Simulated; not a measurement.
# Counting the atoms in a cell of AlAu

AlAu in the cubic space group Pm3̄m, with a = 3.148 Å. This is the relaxed structure, by LDA.

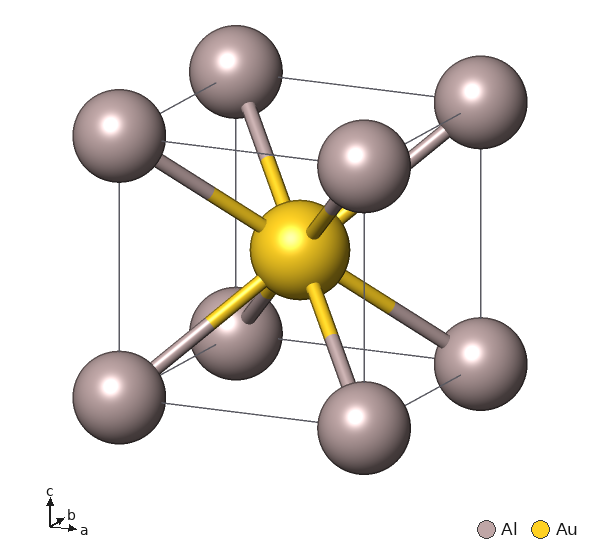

The picture shows more atoms than one cell owns: a corner is shared by eight cells, an edge by four and a face by two. That gives:

```
element        place  drawn  share of each  atoms
     Al  at a corner      8            1/8      1
     Au       inside      1              1      1
```

So the cell holds 1 Al and 1 Au, which is one formula unit of AlAu.

Its volume is 31.18 Å³ and the atoms in it weigh 223.95 u, so the density is 223.95 × 1.6605 / 31.18 = 11.92 g/cm³.

Whether AlAu takes this structure at room conditions isn't tested here.

Cost of the run (cell relaxation, LDA, AlAu, 2 atoms, k-mesh 12×12×12, cutoff 1034 eV): 12 s of wall time on 4 threads of Arm Neoverse V1, shared host.
